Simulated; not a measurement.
Molecular dynamics, with input and output: BSiH5S2O (part 1 of 2)

BSiH5S2O, SMILES [SiH3]OB(S)S, computed with RKS PBE-d3bj/def2-SVP.

The geometry comes from this level: PBE0-D4/def2-TZVP. Figures and captions count atoms from 1; the log counts them from 0 in places.

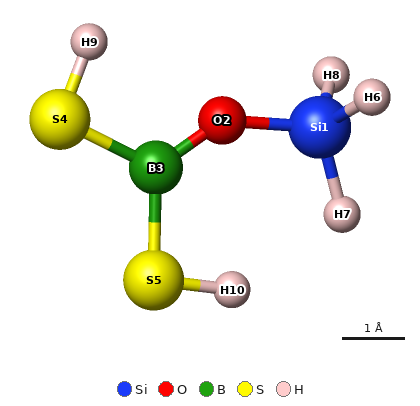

*The input geometry (ball-and-stick view, seen at a tilt; atoms are numbered from 1 in the order of the input).*

### Key numbers

```json
{"quantity": "outcome", "value": "finished"}
{"quantity": "mean temperature over the second half", "value": "171 K"}
{"quantity": "trajectory", "value": "20 steps, 20 fs"}
{"quantity": "ensemble", "value": "nvt_langevin"}
{"quantity": "temperature in the input", "value": "300 K"}
{"quantity": "time step", "value": "1 fs"}
{"quantity": "potential energy (last step)", "value": "−32328.6635 eV"}
{"quantity": "mean-field energy (last step)", "value": "−32328.3950 eV"}
{"quantity": "dispersion energy (last step)", "value": "−0.2684 eV"}
{"quantity": "SCF solution under orbital rotations (last step)", "value": "stable"}
{"quantity": "largest force (length of the vector) (last step)", "value": "1.911 eV/Å"}
{"quantity": "dipole moment (last step)", "value": "3.16 D"}
{"quantity": "hardware", "value": "4 threads of Arm Neoverse V1, 23 GiB of memory available, shared host"}
{"quantity": "wall time", "value": "26 s (CPU time 96 s)"}
{"quantity": "peak memory", "value": "0.15 GiB"}
```

### Notes

So short a trajectory is not equilibrated. The logged temperature at the start can lie below the typed one, since it is counted over all degrees of freedom. The temperature stays far from the 300 K of the thermostat over the second half: the run isn't equilibrated.

### The input
```yaml
crystal:
  periodic: [false, false, false]
  atoms:
    - {symbol: Si, position_ang: [-1.173493, 0.125832, 1.075725]}
    - {symbol: O, position_ang: [0.073418, -0.500420, 0.203597]}
    - {symbol: B, position_ang: [0.932515, -0.191435, -0.793093]}
    - {symbol: S, position_ang: [2.208542, -1.380734, -1.297986]}
    - {symbol: S, position_ang: [0.927911, 1.377329, -1.717556]}
    - {symbol: H, position_ang: [-0.717839, 0.311946, 2.472894]}
    - {symbol: H, position_ang: [-1.609350, 1.432983, 0.515767]}
    - {symbol: H, position_ang: [-2.295627, -0.838512, 1.019376]}
    - {symbol: H, position_ang: [1.856765, -2.311685, -0.396782]}
    - {symbol: H, position_ang: [-0.119943, 1.923495, -1.079041]}
basis:
  gaussian: {orbitals: def2-SVP}
hamiltonian: {xc: {name: PBE}, dispersion: d3bj}
md: {timestep: 1 fs, n_steps: 20, ensemble: nvt_langevin, temperature: 300, initial_velocities: maxwell_boltzmann, friction: 0.01, seed: 291}
```

Run as:
```bash
dft run in.yaml --threads 4 --pin off --events-out ev --progress --plain --max-ram 10444MiB
```

### The program's output
```
Functional definition: PBE
  name "PBE"
  cite "Perdew, Burke & Ernzerhof, Phys. Rev. Lett. 77, 3865 (1996) doi:10.1103/PhysRevLett.77.3865"
  parent pbe
  parameter kappa = 0.804
  parameter beta = 0.06672455060314922
  exchange = pbe_x(kappa = kappa, mu = beta*pi^2/3)
  correlation = pbe_c(beta = beta)
1193 factors; their error is unknown
mean field evaluation 1: about -32323.1484 eV, gradient 5.3e1 eV
mean field evaluation 2: about -32294.8042 eV, gradient 1.3e2 eV
mean field evaluation 4: about -32328.5171 eV, gradient 5.8e0 eV
mean field evaluation 8: about -32328.6078 eV, gradient 1.6e-1 eV
mean field evaluation 16: about -32328.5323 eV, gradient 1.4e-4 eV
mean field -32328.53231742 eV, -1188.0516495989 hartree, gradient 2.3e-5 eV, S^2 0.000000; 0 other end points of the search recorded, 0 dependent functions left out
the calculation of the forces begins
reference -32328.53235306 eV, -1188.0516509088 hartree; 32, 32 occupied and 75, 75 virtual orbitals, 1193 factors
md step     0: t =     0.00 fs  T =   270.0 K  F+E_penalty+E_count = -32328.80194709 eV  E_kin = 0.349002 eV  (27 SCF iters)
these checks for a lower state are left out or cut short: starts, cluster_reference, orbital_swaps, neighbouring_geometries, increment
1193 factors; their error is unknown
mean field -32328.51115566 eV, -1188.0508719188 hartree, gradient 1.0e-5 eV, S^2 0.000000; 0 other end points of the search recorded, 0 dependent functions left out
[... from here on the field's lines of each further geometry are left out, up to the last ...]
md step     1: t =     1.00 fs  T =   260.8 K  F+E_penalty+E_count = -32328.78131295 eV  E_kin = 0.337076 eV  (29 SCF iters, 3 dispersion substeps)
md step     2: t =     2.00 fs  T =   227.5 K  F+E_penalty+E_count = -32328.74633726 eV  E_kin = 0.294058 eV  (29 SCF iters, 3 dispersion substeps)
md step     3: t =     3.00 fs  T =   213.4 K  F+E_penalty+E_count = -32328.71690712 eV  E_kin = 0.275905 eV  (29 SCF iters, 3 dispersion substeps)
md step     4: t =     4.00 fs  T =   193.6 K  F+E_penalty+E_count = -32328.70122450 eV  E_kin = 0.250214 eV  (29 SCF iters, 3 dispersion substeps)
md step     5: t =     5.00 fs  T =   173.8 K  F+E_penalty+E_count = -32328.69842106 eV  E_kin = 0.224609 eV  (29 SCF iters, 3 dispersion substeps)
md step     6: t =     6.00 fs  T =   173.1 K  F+E_penalty+E_count = -32328.70397255 eV  E_kin = 0.223804 eV  (29 SCF iters, 3 dispersion substeps)
md step     7: t =     7.00 fs  T =   166.9 K  F+E_penalty+E_count = -32328.70613664 eV  E_kin = 0.215678 eV  (29 SCF iters, 3 dispersion substeps)
md step     8: t =     8.00 fs  T =   164.7 K  F+E_penalty+E_count = -32328.69887533 eV  E_kin = 0.212860 eV  (29 SCF iters, 3 dispersion substeps)
md step     9: t =     9.00 fs  T =   138.5 K  F+E_penalty+E_count = -32328.68043656 eV  E_kin = 0.179049 eV  (29 SCF iters, 3 dispersion substeps)
md step    10: t =    10.00 fs  T =   124.6 K  F+E_penalty+E_count = -32328.66099604 eV  E_kin = 0.161011 eV  (29 SCF iters, 3 dispersion substeps)
md step    11: t =    11.00 fs  T =   123.5 K  F+E_penalty+E_count = -32328.65483522 eV  E_kin = 0.159639 eV  (30 SCF iters, 3 dispersion substeps)
md step    12: t =    12.00 fs  T =   147.0 K  F+E_penalty+E_count = -32328.66679416 eV  E_kin = 0.189973 eV  (30 SCF iters, 3 dispersion substeps)
md step    13: t =    13.00 fs  T =   162.6 K  F+E_penalty+E_count = -32328.69244397 eV  E_kin = 0.210143 eV  (30 SCF iters, 3 dispersion substeps)
md step    14: t =    14.00 fs  T =   191.7 K  F+E_penalty+E_count = -32328.71531699 eV  E_kin = 0.247737 eV  (29 SCF iters, 3 dispersion substeps)
md step    15: t =    15.00 fs  T =   204.8 K  F+E_penalty+E_count = -32328.72145433 eV  E_kin = 0.264676 eV  (29 SCF iters, 3 dispersion substeps)
md step    16: t =    16.00 fs  T =   198.7 K  F+E_penalty+E_count = -32328.70663607 eV  E_kin = 0.256860 eV  (28 SCF iters, 3 dispersion substeps)
md step    17: t =    17.00 fs  T =   178.5 K  F+E_penalty+E_count = -32328.68143539 eV  E_kin = 0.230770 eV  (29 SCF iters, 3 dispersion substeps)
md step    18: t =    18.00 fs  T =   167.0 K  F+E_penalty+E_count = -32328.66129716 eV  E_kin = 0.215921 eV  (28 SCF iters, 3 dispersion substeps)
md step    19: t =    19.00 fs  T =   184.4 K  F+E_penalty+E_count = -32328.65398959 eV  E_kin = 0.238319 eV  (29 SCF iters, 3 dispersion substeps)
the calculation of the forces begins
reference -32328.39502406 eV, -1188.0466041610 hartree; 32, 32 occupied and 75, 75 virtual orbitals, 1193 factors
1193 factors; their error is unknown
mean field evaluation 192: about -32328.3950 eV, gradient 2.9e-3 eV
mean field -32328.39498904 eV, -1188.0466028739 hartree, gradient 1.4e-5 eV, S^2 0.000000; 1 other end points of the search recorded, 0 dependent functions left out
the calculation of the forces begins
reference -32328.39502406 eV, -1188.0466041610 hartree; 32, 32 occupied and 75, 75 virtual orbitals, 1193 factors
md step    20: t =    20.00 fs  T =   200.0 K  F+E_penalty+E_count = -32328.66343119 eV  E_kin = 0.258517 eV  (27 SCF iters, 3 dispersion substeps)
```

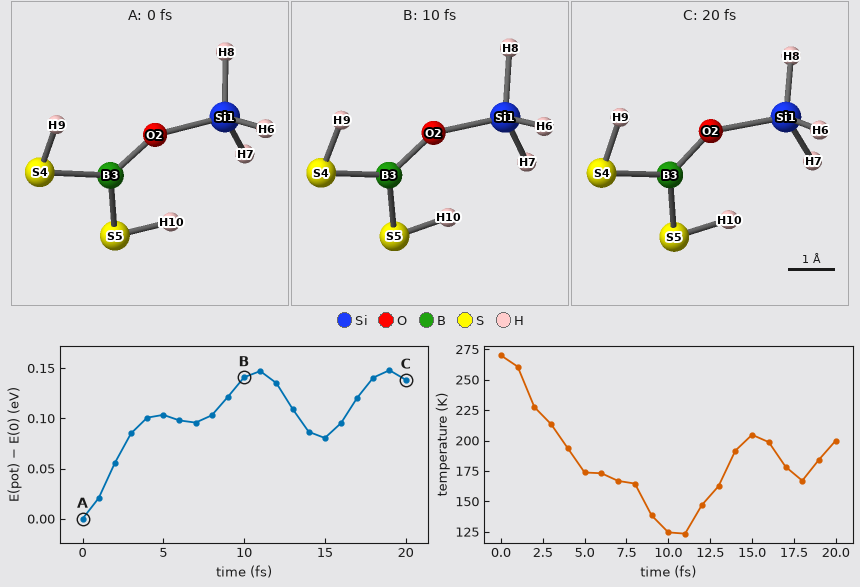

*Frames of the molecular dynamics (ball-and-stick, seen at a tilt) above the curves, on which the letters mark them.*

The trajectory kept here has 21 frames over 20 fs. The temperature starts at 270 K, ranges from 124 to 270 K and averages 171 K over the second half. The potential energy ends 0.139 eV above its first value. After an unweighted best fit of the last frame on the first, the root-mean-square displacement is 0.14 Å.

```
Total energy: -32328.66346621 eV, -1188.0564692280 hartree
Atom 0 at    -1.143367     0.134833     1.151551 Å, force     1.255652     0.763668    -0.819479 eV/Å
Atom 1 at     0.062505    -0.616330     0.159874 Å, force    -1.586706     0.731753     0.773669 eV/Å
Atom 2 at     0.871396    -0.205272    -0.845641 Å, force     0.606329    -0.117057    -0.179993 eV/Å
Atom 3 at     2.181675    -1.392768    -1.270703 Å, force    -0.036150    -0.618792     0.053411 eV/Å
Atom 4 at     0.901152     1.367290    -1.765220 Å, force    -0.668162     0.365824     0.207604 eV/Å
Atom 5 at    -0.509385     0.245791     2.473477 Å, force     0.037573    -0.164028     0.577752 eV/Å
Atom 6 at    -1.476109     1.578831     0.759009 Å, force     0.127591    -0.426471    -0.149437 eV/Å
Atom 7 at    -2.361804    -0.646109     1.087730 Å, force    -0.693833    -0.615136     0.033027 eV/Å
Atom 8 at     1.560880    -2.330234    -0.461322 Å, force     0.464838     0.264051    -0.316178 eV/Å
Atom 9 at    -0.248913     1.904577    -1.204798 Å, force     0.492868    -0.183812    -0.180375 eV/Å
Dipole moment:    -0.522139     0.038637     0.399645 e Å
```

### Trajectory as extended XYZ (Å, eV, eV/Å), 21 frames, from step=0 to step=20
```
10
Properties=species:S:1:pos:R:3:forces:R:3 step=0 time_fs=0.0 energy=-32328.80195 temperature=270.0
Si   -1.1735    0.1258    1.0757   -0.6372   0.2591   0.4872
O     0.0734   -0.5004    0.2036    0.4587  -0.5478  -0.1567
B     0.9325   -0.1914   -0.7931    0.2664   0.0537  -0.2882
S     2.2085   -1.3807   -1.2980    0.3487   0.1478  -0.4246
S     0.9279    1.3773   -1.7176    0.4057   0.0621  -0.4064
H    -0.7178    0.3119    2.4729    0.0821   0.0522   0.3279
H    -1.6094    1.4330    0.5158   -0.1107   0.3103  -0.1281
H    -2.2956   -0.8385    1.0194   -0.2721  -0.2051   0.0026
H     1.8568   -2.3117   -0.3968   -0.1479  -0.3254   0.3396
H    -0.1199    1.9235   -1.0790   -0.3936   0.1930   0.2466
10
Properties=species:S:1:pos:R:3:forces:R:3 step=1 time_fs=1.0 energy=-32328.78131 temperature=260.8
Si   -1.1699    0.1262    1.0779   -0.4395   0.7662   0.1571
O     0.0707   -0.5043    0.2049    0.6963  -0.5227  -0.4447
B     0.9342   -0.1949   -0.7980    0.0082   0.1580  -0.0831
S     2.2063   -1.3779   -1.2957    0.3757  -0.1030  -0.3075
S     0.9278    1.3765   -1.7212    0.1759   0.1331  -0.2456
H    -0.7197    0.2937    2.4579    0.2200   0.1325   0.7072
H    -1.5884    1.4587    0.5236   -0.0754   0.0612  -0.0377
H    -2.2695   -0.8246    1.0379   -0.7089  -0.5072  -0.0682
H     1.8265   -2.3073   -0.3937   -0.0659  -0.2212   0.2056
H    -0.1375    1.9117   -1.0812   -0.1866   0.1032   0.1169
10
Properties=species:S:1:pos:R:3:forces:R:3 step=2 time_fs=2.0 energy=-32328.74634 temperature=227.5
Si   -1.1668    0.1267    1.0803   -0.3079   1.1384  -0.1267
O     0.0691   -0.5093    0.2061    0.8507  -0.4797  -0.6643
B     0.9358   -0.1986   -0.8026   -0.2191   0.2779   0.0820
S     2.2043   -1.3754   -1.2934    0.3718  -0.3989  -0.1431
S     0.9273    1.3759   -1.7251   -0.0919   0.2050  -0.0590
H    -0.7190    0.2779    2.4481    0.3264   0.1937   0.9936
H    -1.5673    1.4846    0.5302   -0.0483  -0.1916   0.0490
H    -2.2523   -0.8186    1.0568   -0.9863  -0.6754  -0.1242
H     1.7930   -2.3039   -0.3890    0.0475  -0.0738   0.0251
H    -0.1558    1.9010   -1.0805    0.0571   0.0044  -0.0324
10
Properties=species:S:1:pos:R:3:forces:R:3 step=3 time_fs=3.0 energy=-32328.71691 temperature=213.4
Si   -1.1640    0.1272    1.0829   -0.2906   1.2872  -0.2325
O     0.0677   -0.5149    0.2074    0.9687  -0.4285  -0.8550
B     0.9373   -0.2021   -0.8073   -0.4332   0.3937   0.2389
S     2.2026   -1.3736   -1.2915    0.3413  -0.7069   0.0417
S     0.9264    1.3755   -1.7289   -0.3524   0.2665   0.1204
H    -0.7154    0.2647    2.4469    0.3719   0.2251   1.0977
H    -1.5451    1.5075    0.5384   -0.0455  -0.3911   0.1080
H    -2.2453   -0.8219    1.0766   -1.0374  -0.6537  -0.1672
H     1.7594   -2.3019   -0.3835    0.1806   0.0957  -0.1761
H    -0.1735    1.8920   -1.0788    0.2966  -0.0881  -0.1758
10
Properties=species:S:1:pos:R:3:forces:R:3 step=4 time_fs=4.0 energy=-32328.70122 temperature=193.6
Si   -1.1616    0.1278    1.0856   -0.3379   1.2444  -0.1345
O     0.0664   -0.5209    0.2078    1.0231  -0.3714  -0.9870
B     0.9384   -0.2054   -0.8116   -0.6108   0.4983   0.3615
S     2.2010   -1.3721   -1.2898    0.3087  -0.9806   0.2005
S     0.9253    1.3751   -1.7325   -0.5497   0.2990   0.2587
H    -0.7074    0.2529    2.4544    0.3467   0.2298   0.9945
H    -1.5234    1.5263    0.5482   -0.0576  -0.5334   0.1427
H    -2.2472   -0.8308    1.0968   -0.9067  -0.4845  -0.2029
H     1.7278   -2.3014   -0.3801    0.3090   0.2454  -0.3520
H    -0.1890    1.8827   -1.0787    0.4751  -0.1470  -0.2814
10
Properties=species:S:1:pos:R:3:forces:R:3 step=5 time_fs=5.0 energy=-32328.69842 temperature=173.8
Si   -1.1593    0.1289    1.0880   -0.3908   1.0635   0.0919
O     0.0657   -0.5266    0.2071    0.9919  -0.3180  -1.0341
B     0.9385   -0.2082   -0.8154   -0.7193   0.5855   0.4285
S     2.1993   -1.3708   -1.2885    0.3051  -1.1497   0.2711
S     0.9239    1.3742   -1.7357   -0.6423   0.2928   0.3282
H    -0.6959    0.2441    2.4673    0.2742   0.2161   0.7619
H    -1.5006    1.5401    0.5585   -0.0884  -0.6083   0.1523
H    -2.2555   -0.8421    1.1166   -0.6719  -0.2374  -0.2368
H     1.7002   -2.2986   -0.3816    0.3952   0.3062  -0.4371
H    -0.1993    1.8710   -1.0805    0.5463  -0.1506  -0.3260
```
